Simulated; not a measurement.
Geometry relaxation of C₂H₆B₂

System: C₂H₆B₂.
Method: RKS PBE-D4/def2-SVP.

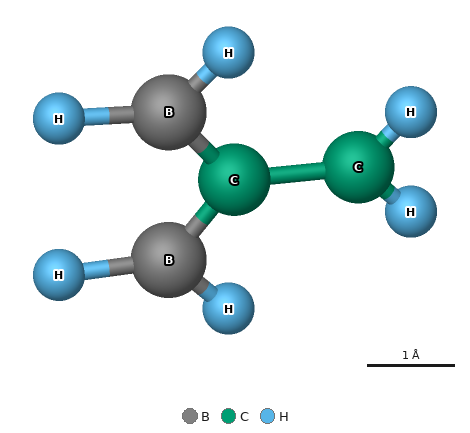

*The structure as given in the input (ball-and-stick view, seen at a tilt).*

Bond lengths as drawn: B–C 1.24 Å, B–H 1.00 to 1.29 Å, C–C 1.46 Å and C–H 0.90 Å.

**Input file**
```yaml
crystal:
  periodic: [false, false, false]
  atoms:
    - {symbol: B, position_ang: [-0.941174, 0.247810, -0.741867]}
    - {symbol: C, position_ang: [0.009967, 0.012181, 0.010710]}
    - {symbol: B, position_ang: [0.233577, -1.182858, -0.209807]}
    - {symbol: C, position_ang: [0.693924, 0.916408, 0.931738]}
    - {symbol: H, position_ang: [-1.585201, -0.510733, -1.563715]}
    - {symbol: H, position_ang: [-1.038094, 1.211052, -0.498992]}
    - {symbol: H, position_ang: [1.000838, -1.270066, 0.422500]}
    - {symbol: H, position_ang: [-0.342987, -2.025848, -0.998824]}
    - {symbol: H, position_ang: [1.380709, 0.818971, 1.503120]}
    - {symbol: H, position_ang: [0.588438, 1.783082, 1.145137]}
basis:
  gaussian: {orbitals: def2-SVP}
hamiltonian: {xc: pbe, dispersion: d4}
relax: {f_tol: 0.03, max_steps: 250}
```

Run on 2 threads of Arm Neoverse V1, 23 GiB of memory available, shared host.

Command:
```bash
dft run in.yaml --threads 2 --pin off --events-out ev --progress --plain --max-ram 4352MiB
```

**Output**
```
Functional definition: PBE
  name "PBE"
  cite "Perdew, Burke & Ernzerhof, Phys. Rev. Lett. 77, 3865 (1996) doi:10.1103/PhysRevLett.77.3865"
  parent pbe
  parameter kappa = 0.804
  parameter beta = 0.06672455060314922
  exchange = pbe_x(kappa = kappa, mu = beta*pi^2/3)
  correlation = pbe_c(beta = beta)
972 factors; their error is unknown
mean field evaluation 1: about -3487.1483 eV, gradient 7.1e1 eV
mean field evaluation 2: about -3444.7403 eV, gradient 1.3e2 eV
mean field evaluation 4: about -3490.4893 eV, gradient 5.6e1 eV
mean field evaluation 8: about -3495.4852 eV, gradient 3.6e1 eV
mean field evaluation 16: about -3502.2715 eV, gradient 2.0e-1 eV
mean field -3502.27160461 eV, -128.7061075444 hartree, gradient 1.2e-5 eV, S^2 0.000000; 1 other end points of the search recorded, 0 dependent functions left out
the calculation of the forces begins
reference -3502.27163831 eV, -128.7061087829 hartree; 14, 14 occupied and 72, 72 virtual orbitals, 972 factors
relax step   1: F+E_penalty+E_count = -3502.44398089 eV  Δ(F+E_penalty+E_count) = +0.000e0 eV  max|allowed force component| = 1.605e1 eV/Å  Δτ_max = 0.0000 Å  (97 SCF iters, accepted)
these checks for a lower state are left out or cut short: starts, cluster_reference, orbital_swaps, neighbouring_geometries, increment
972 factors; their error is unknown
mean field evaluation 32: about -3509.9851 eV, gradient 2.8e-1 eV
mean field -3509.95174087 eV, -128.9883473462 hartree, gradient 4.0e-5 eV, S^2 0.000000; 1 other end points of the search recorded, 0 dependent functions left out
the calculation of the forces begins
reference -3509.95177556 eV, -128.9883486209 hartree; 14, 14 occupied and 72, 72 virtual orbitals, 972 factors
relax step   2: F+E_penalty+E_count = -3510.12097649 eV  Δ(F+E_penalty+E_count) = -7.677e0 eV  max|allowed force component| = 6.214e0 eV/Å  Δτ_max = 0.1904 Å  (56 SCF iters, accepted)
these checks for a lower state are left out or cut short: starts, cluster_reference, orbital_swaps, neighbouring_geometries, increment
972 factors; their error is unknown
mean field -3512.44400968 eV, -129.0799365358 hartree, gradient 2.6e-5 eV, S^2 0.000000; 0 other end points of the search recorded, 0 dependent functions left out
the calculation of the forces begins
reference -3512.44404473 eV, -129.0799378238 hartree; 14, 14 occupied and 72, 72 virtual orbitals, 972 factors
relax step   3: F+E_penalty+E_count = -3512.61095056 eV  Δ(F+E_penalty+E_count) = -2.490e0 eV  max|allowed force component| = 1.884e0 eV/Å  Δτ_max = 0.1950 Å  (33 SCF iters, accepted)
these checks for a lower state are left out or cut short: starts, cluster_reference, orbital_swaps, neighbouring_geometries, increment
972 factors; their error is unknown
mean field -3513.58080071 eV, -129.1217128354 hartree, gradient 1.3e-5 eV, S^2 0.000000; 0 other end points of the search recorded, 0 dependent functions left out
the calculation of the forces begins
reference -3513.58083644 eV, -129.1217141484 hartree; 14, 14 occupied and 72, 72 virtual orbitals, 972 factors
relax step   4: F+E_penalty+E_count = -3513.74516684 eV  Δ(F+E_penalty+E_count) = -1.134e0 eV  max|allowed force component| = 1.126e0 eV/Å  Δτ_max = 0.1960 Å  (28 SCF iters, accepted)
these checks for a lower state are left out or cut short: starts, cluster_reference, orbital_swaps, neighbouring_geometries, increment
972 factors; their error is unknown
mean field evaluation 64: about -3513.9816 eV, gradient 1.1e-5 eV
mean field -3513.98161796 eV, -129.1364425976 hartree, gradient 1.1e-5 eV, S^2 0.000000; 0 other end points of the search recorded, 0 dependent functions left out
the calculation of the forces begins
reference -3513.98165381 eV, -129.1364439152 hartree; 14, 14 occupied and 72, 72 virtual orbitals, 972 factors
relax step   5: F+E_penalty+E_count = -3514.14437761 eV  Δ(F+E_penalty+E_count) = -3.992e-1 eV  max|allowed force component| = 9.943e-1 eV/Å  Δτ_max = 0.2000 Å  (29 SCF iters, accepted)
these checks for a lower state are left out or cut short: starts, cluster_reference, orbital_swaps, neighbouring_geometries, increment
972 factors; their error is unknown
mean field -3514.06393786 eV, -129.1394677983 hartree, gradient 1.9e-5 eV, S^2 0.000000; 0 other end points of the search recorded, 0 dependent functions left out
the calculation of the forces begins
reference -3514.06397387 eV, -129.1394691216 hartree; 14, 14 occupied and 72, 72 virtual orbitals, 972 factors
relax step   6: F+E_penalty+E_count = -3514.22578250 eV  Δ(F+E_penalty+E_count) = -8.140e-2 eV  max|allowed force component| = 3.266e-1 eV/Å  Δτ_max = 0.1172 Å  (28 SCF iters, accepted)
these checks for a lower state are left out or cut short: starts, cluster_reference, orbital_swaps, neighbouring_geometries, increment
972 factors; their error is unknown
mean field -3514.07221427 eV, -129.1397719507 hartree, gradient 1.8e-5 eV, S^2 0.000000; 0 other end points of the search recorded, 0 dependent functions left out
the calculation of the forces begins
reference -3514.07225071 eV, -129.1397732897 hartree; 14, 14 occupied and 72, 72 virtual orbitals, 972 factors
relax step   7: F+E_penalty+E_count = -3514.23380201 eV  Δ(F+E_penalty+E_count) = -8.020e-3 eV  max|allowed force component| = 4.216e-1 eV/Å  Δτ_max = 0.0867 Å  (28 SCF iters, accepted)
these checks for a lower state are left out or cut short: starts, cluster_reference, orbital_swaps, neighbouring_geometries, increment
972 factors; their error is unknown
mean field -3514.07919551 eV, -129.1400285067 hartree, gradient 1.8e-5 eV, S^2 0.000000; 0 other end points of the search recorded, 0 dependent functions left out
the calculation of the forces begins
reference -3514.07923202 eV, -129.1400298482 hartree; 14, 14 occupied and 72, 72 virtual orbitals, 972 factors
relax step   8: F+E_penalty+E_count = -3514.24101006 eV  Δ(F+E_penalty+E_count) = -7.208e-3 eV  max|allowed force component| = 1.774e-1 eV/Å  Δτ_max = 0.0391 Å  (28 SCF iters, accepted)
these checks for a lower state are left out or cut short: starts, cluster_reference, orbital_swaps, neighbouring_geometries, increment
972 factors; their error is unknown
mean field -3514.08152145 eV, -129.1401139833 hartree, gradient 1.9e-5 eV, S^2 0.000000; 0 other end points of the search recorded, 0 dependent functions left out
the calculation of the forces begins
reference -3514.08155796 eV, -129.1401153250 hartree; 14, 14 occupied and 72, 72 virtual orbitals, 972 factors
relax step   9: F+E_penalty+E_count = -3514.24328869 eV  Δ(F+E_penalty+E_count) = -2.279e-3 eV  max|allowed force component| = 5.098e-3 eV/Å  Δτ_max = 0.0137 Å  (30 SCF iters, accepted)
972 factors; their error is unknown
mean field evaluation 96: about -3501.7361 eV, gradient 6.4e1 eV
```

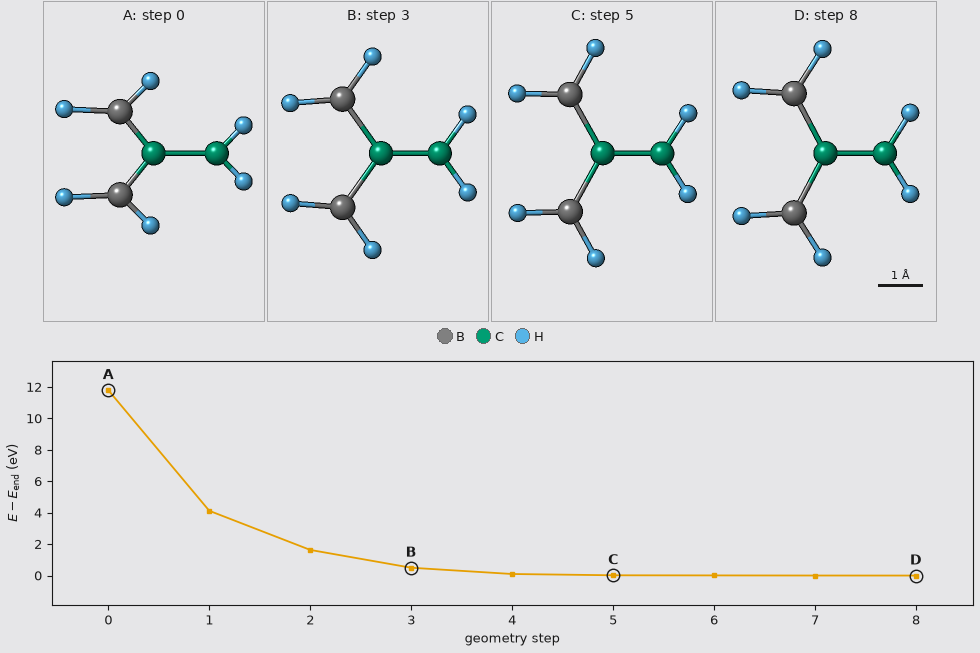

*Frames of the relaxation (ball-and-stick view, seen on its broad side) above the curves, on which the letters mark them (the first geometry is step 0 here and step 1 in the log).*

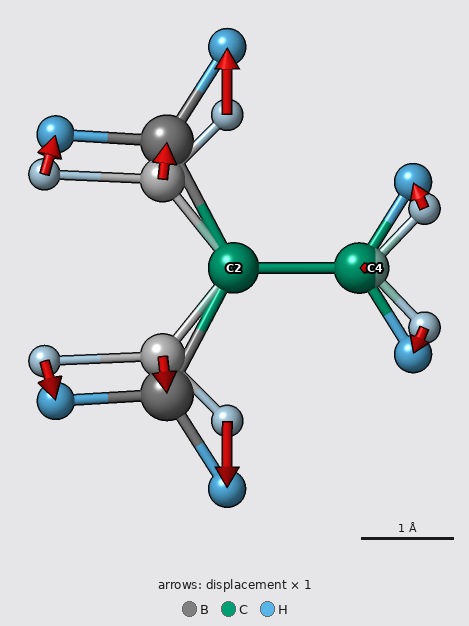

*Start (faint) and end (solid) with the displacements as red arrows, at true length (ball-and-stick view, seen on its broad side). The two geometries are laid on each other by the best rigid fit.*

The largest moves after the best rigid fit, 0.74 Å, are those of H6 and H7. By element the largest moves are H 0.74 Å, B 0.42 Å, C 0.09 Å. Among the contacts that change: B1–C2 1.236 → 1.560 Å, B1–H6 0.998 → 1.221 Å, C4–H10 0.899 → 1.107 Å, C2–C4 1.461 → 1.372 Å. Among the angles that change: H9–C4–H10 92.5° → 116.1°, C2–B1–H6 96.3° → 119.7°, B1–C2–B3 102.4° → 124.5°. Over 8 geometry steps the energy falls by 11.799 eV. The largest force component goes from 16 to 0.0051 eV/Å. (Atoms are counted from 1 in the order of the input.)

```
mean field -3514.08152145 eV, -129.1401139833 hartree, gradient 1.9e-5 eV, S^2 0.000000; 1 other end points of the search recorded, 0 dependent functions left out
the calculation of the forces begins
reference -3514.08155796 eV, -129.1401153250 hartree; 14, 14 occupied and 72, 72 virtual orbitals, 972 factors
Total energy: -3514.24332520 eV, -129.1460601614 hartree
Atom 0 at    -1.173080     0.587788    -0.828199 Å, force    -0.000221     0.001391     0.000380 eV/Å
Atom 1 at     0.008424     0.011669     0.012231 Å, force     0.000837    -0.000092    -0.000451 eV/Å
Atom 2 at     0.508395    -1.464233    -0.062464 Å, force     0.003127    -0.001485    -0.003690 eV/Å
Atom 3 at     0.652517     0.860991     0.875540 Å, force    -0.000469    -0.000858    -0.001016 eV/Å
Atom 4 at    -1.765938    -0.098320    -1.640316 Å, force    -0.001792     0.001041     0.003546 eV/Å
Atom 5 at    -1.511925     1.751417    -0.677806 Å, force     0.002738    -0.002912    -0.001605 eV/Å
Atom 6 at     1.468572    -1.812957     0.606729 Å, force    -0.005098     0.000986     0.002479 eV/Å
Atom 7 at    -0.042091    -2.283672    -0.774499 Å, force     0.001411    -0.000990    -0.001059 eV/Å
Atom 8 at     1.506890     0.528522     1.495969 Å, force     0.000772     0.001443    -0.000872 eV/Å
Atom 9 at     0.348233     1.918793     0.992815 Å, force    -0.001305     0.001476     0.002289 eV/Å
Dipole moment:     0.168865     0.222983     0.226902 e Å
```

**Trajectory as extended XYZ (Å, eV, eV/Å), 9 frames, from step=1 to step=9**
```
10
Properties=species:S:1:pos:R:3:forces:R:3 step=1 energy=-3502.44398
B    -0.9412    0.2478   -0.7419  -11.9235  -4.2957 -12.9706
C     0.0100    0.0122    0.0107   10.2678  13.4773  13.8153
B     0.2336   -1.1829   -0.2098   -3.5856 -16.0455  -7.6050
C     0.6939    0.9164    0.9317   -7.3999  -9.7559  -9.9948
H    -1.5852   -0.5107   -1.5637    0.7720   1.5200   0.3946
H    -1.0381    1.2111   -0.4990   -3.2851   8.6972   1.4809
H     1.0008   -1.2701    0.4225    7.8466  -2.7411   4.4108
H    -0.3430   -2.0258   -0.9988    0.7029   0.4109   1.5502
H     1.3807    0.8190    1.5031    9.8355  -4.1830   8.0040
H     0.5884    1.7831    1.1451   -3.2307  12.9159   0.9146
10
Properties=species:S:1:pos:R:3:forces:R:3 step=2 energy=-3510.12098
B    -1.0057    0.2785   -0.8283   -4.4538   1.1996  -4.2856
C     0.0298    0.0388    0.0401    3.3681   4.4544   4.6195
B     0.2364   -1.2953   -0.2055    0.6439  -6.2142  -0.7950
C     0.6872    0.9078    0.9228   -1.4192  -1.8592  -1.9003
H    -1.5890   -0.4615   -1.6108    0.3109   0.6256  -0.0758
H    -1.1858    1.3302   -0.5068   -2.6286   3.3754  -0.1101
H     1.1488   -1.3898    0.4272    3.4110  -2.3785   1.0237
H    -0.3398   -2.0761   -0.9528    0.1487  -0.0249   0.6888
H     1.4602    0.7442    1.6009    1.9110  -2.1075   1.7030
H     0.5578    1.9232    1.1134   -1.2919   2.9294  -0.8682
10
Properties=species:S:1:pos:R:3:forces:R:3 step=3 energy=-3512.61095
B    -1.0458    0.3616   -0.8757   -1.4667   1.8840  -0.2765
C     0.0467    0.0629    0.0690   -0.0854  -0.0759  -0.0358
B     0.2790   -1.3755   -0.1542    1.7580  -1.5235   0.6666
C     0.6817    0.9014    0.9174    0.3455   0.4676   0.4808
H    -1.5813   -0.4145   -1.6265    0.0346   0.2649  -0.3033
H    -1.3393    1.4460   -0.5327   -1.5651   1.4222  -0.7415
H     1.2893   -1.5250    0.4272    1.2904  -1.8042   0.2785
H    -0.3259   -2.0951   -0.9082   -0.0449  -0.2818   0.2918
H     1.4683    0.6639    1.6361    0.3824  -1.0595   0.3107
H     0.5274    1.9743    1.0476   -0.6489   0.7063  -0.6715
10
Properties=species:S:1:pos:R:3:forces:R:3 step=4 energy=-3513.74517
B    -1.1245    0.4452   -0.8509    0.0381   1.1265   0.4072
C     0.0427    0.0593    0.0689   -0.6177  -0.7861  -0.7963
B     0.3846   -1.4223   -0.1395    0.8798   0.0734   0.8148
C     0.6804    0.9011    0.9190    0.5213   0.6809   0.6924
H    -1.5847   -0.3498   -1.6433   -0.1630   0.2757  -0.0677
H    -1.4652    1.5754   -0.6091   -0.7842   0.4149  -0.5430
H     1.3938   -1.6862    0.4633    0.3740  -0.9741  -0.0434
H    -0.2960   -2.1257   -0.8560    0.2062  -0.2158   0.1330
H     1.4806    0.6062    1.6389   -0.1162  -0.3591  -0.3147
H     0.4883    1.9969    1.0086   -0.3383  -0.2365  -0.2823
10
Properties=species:S:1:pos:R:3:forces:R:3 step=5 energy=-3514.14438
B    -1.1506    0.5608   -0.8195   -0.2787  -0.0287  -0.2340
C     0.0276    0.0357    0.0435    0.1246   0.0261   0.1208
B     0.4823   -1.4436   -0.0745    0.0546  -0.3315  -0.1390
C     0.6726    0.8822    0.9057   -0.5365  -0.4301  -0.6295
H    -1.6669   -0.2519   -1.6015    0.0040   0.5518   0.2113
H    -1.5370    1.7291   -0.7068    0.0312  -0.3301  -0.1283
H     1.4661   -1.8479    0.5563   -0.3178  -0.0053  -0.2030
H    -0.1735   -2.1642   -0.8398    0.4233   0.0182   0.3724
H     1.4921    0.5825    1.5358    0.8369  -0.4647   0.5592
H     0.3872    1.9173    1.0007   -0.3416   0.9943   0.0701
10
Properties=species:S:1:pos:R:3:forces:R:3 step=6 energy=-3514.22578
B    -1.1512    0.5696   -0.8223   -0.3266   0.2217  -0.1399
C     0.0225    0.0247    0.0321    0.1545   0.2485   0.1963
B     0.4916   -1.4512   -0.0701    0.2098  -0.2917   0.0549
C     0.6632    0.8821    0.8954   -0.0209  -0.1019  -0.0543
H    -1.7145   -0.1479   -1.6266   -0.0021  -0.0287  -0.0319
H    -1.5432    1.7280   -0.7291    0.1211  -0.0842   0.0795
H     1.4506   -1.8736    0.5659   -0.0573   0.1362  -0.0108
H    -0.1006   -2.2377   -0.7850   -0.0197  -0.0078  -0.0123
H     1.5446    0.5770    1.4915   -0.0226  -0.0933   0.0165
H     0.3370    1.9290    1.0482   -0.0362   0.0011  -0.0980
10
Properties=species:S:1:pos:R:3:forces:R:3 step=7 energy=-3514.23380
B    -1.1914    0.5878   -0.8246    0.3969  -0.0339   0.0232
C     0.0123    0.0232    0.0124   -0.1668  -0.4216  -0.1891
B     0.5193   -1.4597   -0.0620   -0.1913   0.1722  -0.0235
C     0.6584    0.8568    0.8808   -0.0322   0.2061   0.0249
H    -1.7676   -0.1042   -1.6423   -0.0582  -0.0200   0.0458
H    -1.5209    1.7537   -0.6888   -0.0557   0.0193   0.0367
H     1.4807   -1.8157    0.5998    0.0106   0.0246   0.0068
H    -0.0479   -2.2707   -0.7688    0.0271  -0.0489  -0.0246
H     1.4939    0.5116    1.5174    0.0519   0.0239  -0.0135
H     0.3632    1.9173    0.9760    0.0177   0.0782   0.1133
10
Properties=species:S:1:pos:R:3:forces:R:3 step=8 energy=-3514.24101
B    -1.1603    0.5912   -0.8319   -0.1774  -0.0550   0.0610
C     0.0086    0.0070    0.0151    0.0641   0.1535   0.0176
B     0.5035   -1.4691   -0.0624    0.0575  -0.0139  -0.0039
C     0.6504    0.8652    0.8741   -0.0137  -0.0827  -0.0143
H    -1.7577   -0.0986   -1.6374    0.0185   0.0250  -0.0467
H    -1.5128    1.7494   -0.6681    0.0449   0.0018  -0.0360
H     1.4672   -1.8182    0.6011   -0.0068  -0.0082   0.0146
H    -0.0469   -2.2881   -0.7756   -0.0077   0.0146   0.0109
H     1.5074    0.5393    1.4934    0.0149  -0.0073   0.0240
H     0.3405    1.9221    0.9917    0.0056  -0.0277  -0.0273
10
Properties=species:S:1:pos:R:3:forces:R:3 step=9 energy=-3514.24329
B    -1.1731    0.5878   -0.8282   -0.0002   0.0014   0.0004
C     0.0084    0.0117    0.0122    0.0008  -0.0001  -0.0005
B     0.5084   -1.4642   -0.0625    0.0031  -0.0015  -0.0037
C     0.6525    0.8610    0.8755   -0.0005  -0.0009  -0.0010
H    -1.7659   -0.0983   -1.6403   -0.0018   0.0010   0.0035
H    -1.5119    1.7514   -0.6778    0.0027  -0.0029  -0.0016
H     1.4686   -1.8130    0.6067   -0.0051   0.0010   0.0025
H    -0.0421   -2.2837   -0.7745    0.0014  -0.0010  -0.0011
H     1.5069    0.5285    1.4960    0.0008   0.0014  -0.0009
H     0.3482    1.9188    0.9928   -0.0013   0.0015   0.0023
```

**Key numbers**

- outcome: converged
- total energy: −3514.2433 eV
- mean-field energy: −3514.0816 eV
- dispersion energy: −0.1618 eV
- SCF solution under orbital rotations: stable
- largest force (length of the vector) at the end: 0.006 eV/Å
- dipole moment: 1.73 D
- wall time: 14 s (CPU time 27 s)
- peak memory: 0.15 GiB
